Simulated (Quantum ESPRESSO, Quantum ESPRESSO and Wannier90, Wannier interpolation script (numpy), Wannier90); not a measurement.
**Strain and the Hall conductivities of HfN**

Aim: follow the Hall conductivities of HfN as the cell is strained.

Method: PBE, plane waves, spinors with spin–orbit coupling; Wannier interpolation, in Quantum ESPRESSO and Wannier90.

The database entry behind the starting cell differs from later determinations by our own check (about 0.3 % short), so it need not match the best structure at ambient conditions.

**1. The starting structure**

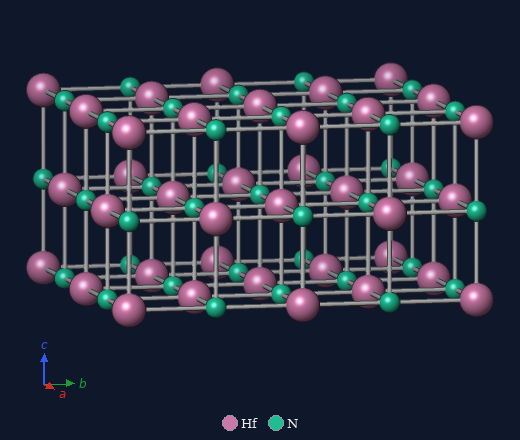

Start, viewed slightly off an axis; hafnium pink, nitrogen teal. 2×2×1 cells are drawn. This picture shows the conventional cell, with its axes. Some periodic images of atoms are drawn too.

The cell is taken from the Crystallography Open Database. 

**2. SCF on spinors, Quantum ESPRESSO**

A spin Hall current needs spin–orbit coupling here, so the states are spinors from the start. The run fixes the density and the energy scale for the windows of the Wannier step.

Input file scf.in:

```
&control
  calculation = 'scf', prefix = 'w', outdir = './tmp', pseudo_dir = './pseudo'
/
&system
  ibrav = 0, nat = 2, ntyp = 2
  ecutwfc = 71
  occupations = 'smearing', smearing = 'fd', degauss = 0.003675
  nbnd = 31
  noncolin = .true., lspinorb = .true.
/
&electrons
  conv_thr = 1e-09, mixing_beta = 0.4, mixing_mode = 'plain', electron_maxstep = 100
/
CELL_PARAMETERS angstrom
 0.00000000 2.25600000 2.25600000
 2.25600000 0.00000000 2.25600000
 2.25600000 2.25600000 0.00000000
ATOMIC_SPECIES
 Hf 1.0 Hf.upf
 N 1.0 N.upf
ATOMIC_POSITIONS crystal
 Hf 0.00000000 0.00000000 0.00000000
 N 0.50000000 0.50000000 0.50000000
K_POINTS automatic
 8 8 8 0 0 0
```

Launch:

```
OMP_NUM_THREADS=1 mpirun -n 8 pw.x -nk 8 -in scf.in > scf.out
```

The log of the run:

```text
[excerpt: banner, timings and solver notes left out]
Program PWSCF v.7.5 starts
     bravais-lattice index     =            0
     lattice parameter (alat)  =       6.0291  a.u.
     unit-cell volume          =     154.9687 (a.u.)^3
     number of atoms/cell      =            2
     number of atomic types    =            2
     number of electrons       =        17.00
     number of Kohn-Sham states=           31
[...]
Called by electrons:
     Called by c_bands:
     Called by *egterg:
     Called by h_psi:
                                        0.00s GPU  (     172 calls)
     General routines
     Parallel routines
=------------------------------------------------------------------------------=
   JOB DONE.
=------------------------------------------------------------------------------=
=------------------------------------------------------------------------------=
   JOB DONE.
=------------------------------------------------------------------------------=
[key lines of the parts left out:]
!    total energy              =    -134.06530228 Ry
the Fermi energy is    18.8374 ev
convergence has been achieved in  11 iterations
```

Wall time 11 s (8 MPI ranks of Arm Neoverse V1, shared host); 87 s of CPU time.

This step gave:

```
Fermi energy : 18.84 eV
```

The run, held to time reversal, converged; its Fermi energy lies at 18.84 eV on this program's zero.

**3. States on the Wannier mesh**

This interface needs every point of a uniform mesh, without symmetry, and many empty states for the outer window.

Input file nscf.in:

```
&control
  calculation = 'nscf', prefix = 'w', outdir = './tmp', pseudo_dir = './pseudo', verbosity = 'low'
/
&system
  ibrav = 0, nat = 2, ntyp = 2
  ecutwfc = 71
  occupations = 'smearing', smearing = 'fd', degauss = 0.003675
  nbnd = 40
  noncolin = .true., lspinorb = .true.
  nosym = .true., noinv = .true.
/
&electrons
  conv_thr = 1e-09, mixing_beta = 0.4, mixing_mode = 'plain', electron_maxstep = 100, diago_full_acc = .true.
/
CELL_PARAMETERS angstrom
 0.00000000 2.25600000 2.25600000
 2.25600000 0.00000000 2.25600000
 2.25600000 2.25600000 0.00000000
ATOMIC_SPECIES
 Hf 1.0 Hf.upf
 N 1.0 N.upf
ATOMIC_POSITIONS crystal
 Hf 0.00000000 0.00000000 0.00000000
 N 0.50000000 0.50000000 0.50000000
K_POINTS crystal
125
 0.0000000000 0.0000000000 0.0000000000 0.00800000
 0.0000000000 0.0000000000 0.2000000000 0.00800000
 0.0000000000 0.0000000000 0.4000000000 0.00800000
 ... (the rest of the uniform mesh)
```

Launch:

```
OMP_NUM_THREADS=1 mpirun -n 8 pw.x -nk 8 -in nscf.in > nscf.out
```

The log of the run:

```text
[excerpt: banner, timings and solver notes left out]
[banner, memory and clock lines left out]
     bravais-lattice index     =            0
     lattice parameter (alat)  =       6.0291  a.u.
     unit-cell volume          =     154.9687 (a.u.)^3
     number of atoms/cell      =            2
     number of atomic types    =            2
     number of electrons       =        17.00
     number of Kohn-Sham states=           40
     kinetic-energy cutoff     =      71.0000  Ry
     charge density cutoff     =     284.0000  Ry
[...]
Dense  grid:    12387 G-vectors     FFT dimensions: (  36,  36,  36)
     The potential is recalculated from file :
     ./tmp/w.save/charge-density
     Starting wfcs are   28 randomized atomic wfcs +   12 random wfcs
     Band Structure Calculation
     End of band structure calculation
     Number of k-points >= 100: set verbosity='high' to print the bands.
     the Fermi energy is    18.9312 ev
     (compare with:    18.8374 eV, computed in scf)
     XML data file, pseudopotentials, collected wavefunctions
                                        0.00s GPU  (     849 calls)
                                        0.00s GPU  (     849 calls)
```

It took 39 s on 8 MPI ranks; 5.2 min of CPU time.

**4. The interface to Wannier90**

Overlaps between neighbouring points give spreads and the position operator; the spin matrices serve the spin current.

Input file pw2wan.in:

```
&inputpp
  outdir = './tmp', prefix = 'w', seedname = 'w'
  write_mmn = .true., write_amn = .true., write_spn = .true., spn_formatted = .true.
/
```

Launch:

```
OMP_NUM_THREADS=1 mpirun -n 8 pw2wannier90.x -in pw2wan.in > pw2wannier90.out
```

The log of the run:

```text
[excerpt: banner, timings and solver notes left out]
[banner, memory and clock lines left out]
     Reading nscf_save data
     ./tmp/w.save/
     IMPORTANT: XC functional enforced from input :
     Exchange-correlation= PBE
                           (   1   4   3   4   0   0   0)
     Any further DFT definition will be discarded
     Please, verify this is what you really want
     Reading collected, re-writing distributed wavefunctions
      Spin CASE ( non-collinear )
  Wannier mode is: standalone
  -----------------
  *** Reading nnkp
  -----------------
[...]
0.000000    0.000000    0.000000  2  1  1    1.000000
[... cut ...]
  *** Compute  A projections
  Number of local k points =      125
  AMN calculated
  ---------------
  *** Compute  M
  ---------------
  Number of local k points =      125
  MMN calculated
  ------------------
  *** Compute  Spin
  ------------------
  Number of local k points =      125
  SPIN calculated
  *** Orbital terms are not computed
  *** SHC terms are not computed
  ----------------
  *** Write bands
  ----------------
  *** Plot info is not printed
  *** Parity info is not printed
  ------------
  *** Stop pp
  ------------
     Internal routines:
     Internal routines:
```

It took 11 s on 8 MPI ranks; 88 s of CPU time.

**5. Wannier90**

The subspace is chosen for smoothness across the zone with the frozen states kept; with no localisation steps the functions are the projections of the trial orbitals on that subspace.

Input file w.win:

```
num_wann = 20
num_bands = 32
exclude_bands = 1-8
dis_win_max = 42.12
dis_froz_max = 21.84
dis_num_iter = 100
dis_conv_tol = 1e-7
dis_mix_ratio = 0.8
num_iter = 0
conv_tol = 1e-6
conv_window = 4
num_print_cycles = 50
guiding_centres = true
spinors = true
spn_formatted = true
write_u_matrices = true
begin projections
f=0.000000,0.000000,0.000000:s;d
f=0.500000,0.500000,0.500000:s;p
end projections
begin unit_cell_cart
ang
 0.00000000 2.25600000 2.25600000
 2.25600000 0.00000000 2.25600000
 2.25600000 2.25600000 0.00000000
end unit_cell_cart
begin atoms_frac
Hf 0.00000000 0.00000000 0.00000000
N 0.50000000 0.50000000 0.50000000
end atoms_frac
mp_grid = 5 5 5
begin kpoints
 0.0000000000 0.0000000000 0.0000000000
 0.0000000000 0.0000000000 0.2000000000
 0.0000000000 0.0000000000 0.4000000000
 ... (the rest of the uniform mesh)
end kpoints
```

Launch:

```
OMP_NUM_THREADS=1 mpirun -n 8 wannier90.x w > wannier90.out
```

The log of the run:

```text
[excerpt: banners, tables of k-points and intermediate centres left out]
                                    SYSTEM
                                    ------
                              Lattice Vectors (Ang)
                    a_1     0.000000   2.256000   2.256000
                    a_2     2.256000   0.000000   2.256000
                    a_3     2.256000   2.256000   0.000000
                   Unit Cell Volume:      22.96399  (Ang^3)
                        Reciprocal-Space Vectors (Ang^-1)
                    b_1    -1.392550   1.392550   1.392550
[...]
 All done: wannier90 exiting
```

This step gave:

- gauge-invariant spread: 22.57 Å²
- diagonal spread: 0.001175 Å²
- off-diagonal spread: 4.199 Å²
- total spread: 26.77 Å²

Interpolated by postw90 (geninterp) along a path through the zone, the model misses the run's bands near the Fermi energy by 53 meV r.m.s. (142 meV at most).

**6. Interpolation on dense meshes**

Now the model is summed over the zone. Several meshes show the convergence; the finer ones use the symmetry of the state to skip equivalent points.

A script takes Wannier90's subspace and gauge as they are, with no iterations of its own, and reads the exact spin matrices. Pairs of states closer than 0.02 eV are damped in the spin and orbital sums (the key broadening serves the optics alone). Meshes are rounded to multiples of the Wannier mesh, and the results are averaged over the point group, which imposes its zeros and equalities. 

Input file berry.in:

```
seed = w
model = wannier90
reduce_mesh = true
fermi_energy = 18.83740
temperature = 300
threads = 8
electrons = 9
meshes = 40 40 40  80 80 80  120 120 120
outer_window = 1.12 42.12
frozen_window = 1.12 21.84
broadening = 0.2
```

Launch:

```
python berry.py berry.in
```

The log of the run:

```text
Wannier interpolation of Berry-phase quantities

 bands 32, functions 20, k-points 125 (5 5 5), neighbours 8
 states in the outer window: 22 to 30; frozen: 10 to 20
 subspace: Omega_I = 22.5711 A^2 [...]; least singular value of the projections 2.11e-01; [...]; share on the trial orbitals 0.9747
 total spread 26.7711 A^2
   n      centre (A)                     spread (A^2)
   1    0.0000    0.0000    0.0000     2.6293
   2    0.0000    0.0000    0.0000     2.6293
   3    0.0000    0.0000    0.0000     1.1215
   4    0.0000    0.0000    0.0000     1.1215
   5    0.0000    0.0000    0.0000     1.7723
   6    0.0000    0.0000    0.0000     1.7723
[...]
sums are averaged over 96 operations of the point group (48 with time reversal)
 Fermi level of the model for 9 electrons at 300 K: 18.8341 eV (-3 meV from the typed one)
 model ready after 2 s

 anomalous Hall conductivity at the Fermi level (S/cm)
   mesh            T = 0: yz          zx          xy    |  T: yz          zx          xy       seconds   points summed
   40   40   40          0.0         0.0         0.0  |         0.0         0.0         0.0       7.4     64000
   80   80   80          0.0         0.0         0.0  |         0.0         0.0         0.0       2.4     18125
  120  120  120          0.0         0.0         0.0  |         0.0         0.0         0.0       6.1     51625
 mesh 40 40 40: spin Hall z:xy x:yz y:zx    -156.3    -156.3    -156.3; orbital     522.1     522.1     522.1; Nernst   0.000   0.000   0.000
 mesh 80 80 80: spin Hall z:xy x:yz y:zx    -164.1    -164.1    -164.1; orbital     529.0     529.0     529.0; Nernst   0.000   0.000   0.000
 mesh 120 120 120: spin Hall z:xy x:yz y:zx    -159.9    -159.9    -159.9; orbital     525.1     525.1     525.1; Nernst   0.000   0.000   0.000
 largest part removed by the averaging on the shifted mesh 40 40 40 (noise of model and mesh): ahc 0, shc 11, ohc 25

 at the Fermi level, T = 300 K: states below 9.000, density of states 0.600 /eV a cell
[...]
plasma energies xx yy zz (eV):    9.248    9.248    9.248
[...]
spin Hall conductivity ((hbar/e) S/cm); rows current, columns field
   x         0.0        0.0        0.0
             0.0        0.0     -159.9
             0.0      159.9        0.0
   y         0.0        0.0      159.9
             0.0        0.0        0.0
          -159.9        0.0        0.0
   z         0.0     -159.9        0.0
           159.9        0.0        0.0
             0.0        0.0        0.0
 orbital (atom-centred) Hall conductivity ((hbar/e) S/cm); rows current, columns field
   x         0.0        0.0        0.0
             0.0        0.0      525.1
             0.0     -525.1        0.0
   y         0.0        0.0     -525.1
             0.0        0.0        0.0
           525.1        0.0        0.0
   z         0.0      525.1        0.0
          -525.1        0.0        0.0
             0.0        0.0        0.0
[...]
done after 18 s
```

It took 19 s on 8 threads; peak memory 0.25 GiB; 2.2 min of CPU time.

The model misses the run's bands near the Fermi energy by more than 50 meV r.m.s. or 400 meV, so its sums are not taken as properties.

Read from the output:

```
least singular value of the projections            : 0.2110
miss along the path near the Fermi energy, r.m.s.  : 0.053 eV
miss along the path near the Fermi energy, largest : 0.1424 eV
```

**7. Self-consistent run, Quantum ESPRESSO**

The cell is changed (volume strain -0.080, counted from the unstrained cell), and the chain is run anew.

The cell differs from the one that the last finished run ended in (a 3.190 → 3.103 Å, b 3.190 → 3.103 Å, c 3.190 → 3.103 Å).

scf.in, as its differences from that of step 2:

```diff
@@ -14,5 +14,5 @@
 CELL_PARAMETERS angstrom
- 0.00000000 2.25600000 2.25600000
- 2.25600000 0.00000000 2.25600000
- 2.25600000 2.25600000 0.00000000
+ 0.00000000 2.19416039 2.19416039
+ 2.19416039 0.00000000 2.19416039
+ 2.19416039 2.19416039 0.00000000
 ATOMIC_SPECIES
```

Launch:

```
OMP_NUM_THREADS=1 mpirun -n 8 pw.x -nk 8 -in scf.in > scf.out
```

The log of the run:

```text
[excerpt: banner, timings and solver notes left out]
[banner, memory and clock lines left out]
     bravais-lattice index     =            0
     lattice parameter (alat)  =       5.8638  a.u.
     unit-cell volume          =     142.5712 (a.u.)^3
     number of atoms/cell      =            2
     number of atomic types    =            2
     number of electrons       =        17.00
     number of Kohn-Sham states=           31
[...]
The total energy is F=E-TS. E is the sum of the following terms:
     one-electron contribution =      -2.43321397 Ry
     hartree contribution      =      12.70294260 Ry
     xc contribution           =     -35.11266119 Ry
     ewald contribution        =    -109.20532152 Ry
     convergence has been achieved in  11 iterations
     XML data file, charge density, pseudopotentials, collected wavefunctions
                                        0.00s GPU  (     168 calls)
                                        0.00s GPU  (     168 calls)
[key lines of the parts left out:]
!    total energy              =    -134.04871577 Ry
the Fermi energy is    20.5058 ev
```

It took 7.1 s on 8 MPI ranks.

Read from the output:

```
Fermi energy : 20.51 eV
```

The run, held to time reversal, converged; its Fermi energy lies at 20.51 eV on this program's zero.

**8. Wannier90**

Wannier90 is run for this member, with no localisation steps.

w.win, as its differences from that of step 5:

```diff
@@ -3,4 +3,4 @@
 exclude_bands = 1-8
-dis_win_max = 42.12
-dis_froz_max = 21.84
+dis_win_max = 45.27
+dis_froz_max = 23.51
 dis_num_iter = 100
@@ -22,5 +22,5 @@
 ang
- 0.00000000 2.25600000 2.25600000
- 2.25600000 0.00000000 2.25600000
- 2.25600000 2.25600000 0.00000000
+ 0.00000000 2.19416039 2.19416039
+ 2.19416039 0.00000000 2.19416039
+ 2.19416039 2.19416039 0.00000000
 end unit_cell_cart
```

Launch:

```
OMP_NUM_THREADS=1 mpirun -n 8 wannier90.x w > wannier90.out
```

The log of the run:

```text
[excerpt: banners, tables of k-points and intermediate centres left out]
                                    SYSTEM
                                    ------
                              Lattice Vectors (Ang)
                    a_1     0.000000   2.194160   2.194160
                    a_2     2.194160   0.000000   2.194160
                    a_3     2.194160   2.194160   0.000000
                   Unit Cell Volume:      21.12687  (Ang^3)
                        Reciprocal-Space Vectors (Ang^-1)
                    b_1    -1.431797   1.431797   1.431797
[...]
 All done: wannier90 exiting
```

Numbers from this step:

- gauge-invariant spread: 21.90 Å²
- diagonal spread: 9.73e-4 Å²
- off-diagonal spread: 4.000 Å²
- total spread: 25.90 Å²

Interpolated by postw90 (geninterp) along a path through the zone, the model misses the run's bands near the Fermi energy by 58 meV r.m.s. (170 meV at most).

(Continued in part 2 of 2.)

[Logs and program files are shortened in this print: banners, set-up blocks, solver, clock and traceback lines can be left out without a mark of their own.]

[Logs are printed without paths, hosts, clocks, repeated set-up lines and the standing remarks that a program may print on its own settings, such as how far it seeks lower states.]

[Hosts, paths, dates, database ids (printed as entryN), source tags and the programs' standing remarks are cut or masked in the printed files.]

[Where a cell is said to come from a database of computed structures, the database is the Materials Project.]

[Lattice constants of own cells that a recipe calls measured were typed without a cited source.]
